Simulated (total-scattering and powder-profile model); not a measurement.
# The size of a CaGe₃ particle from small-angle scattering

A sphere 2.4 nm across, with 336 atoms, was cut from crystalline CaGe₃, and its scattering of X-rays was summed over all pairs of atoms. It lies in vacuum.

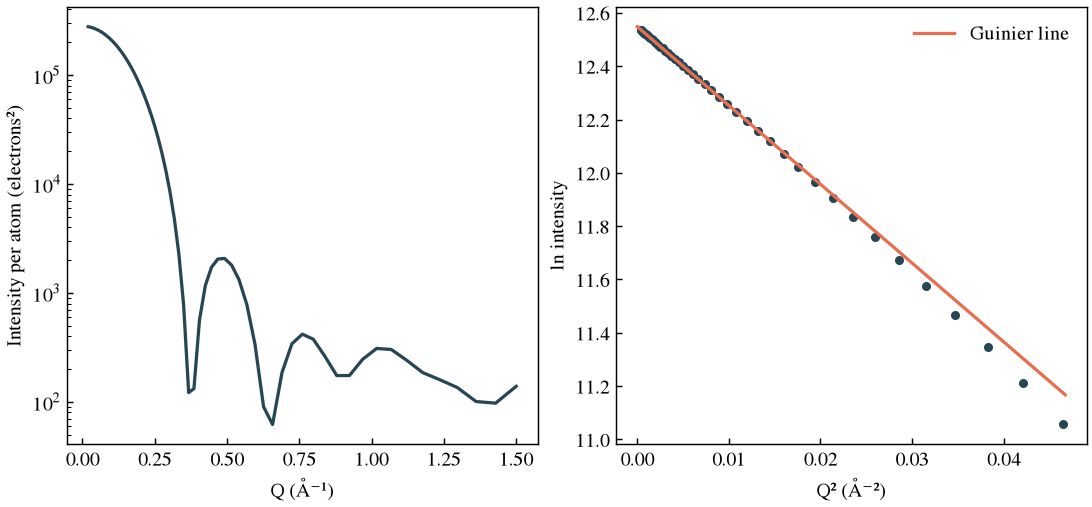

At small Q the intensity follows exp(−Q²R_g²/3). The slope of ln I against Q² is −29.6 Å², so R_g = √(3 × 29.6) = 9.4 Å; the atoms' positions give 9.3 Å. For a smooth sphere R_g = √(3/5) R, 9.3 Å for the radius of 12 Å. The first minimum, at 0.38 Å⁻¹, tells the size too: a sphere has it where QR = 4.49, so R = 12.0 Å. The run says nothing on whether this crystal structure is the stable one.

Values given without a source come from calculations.
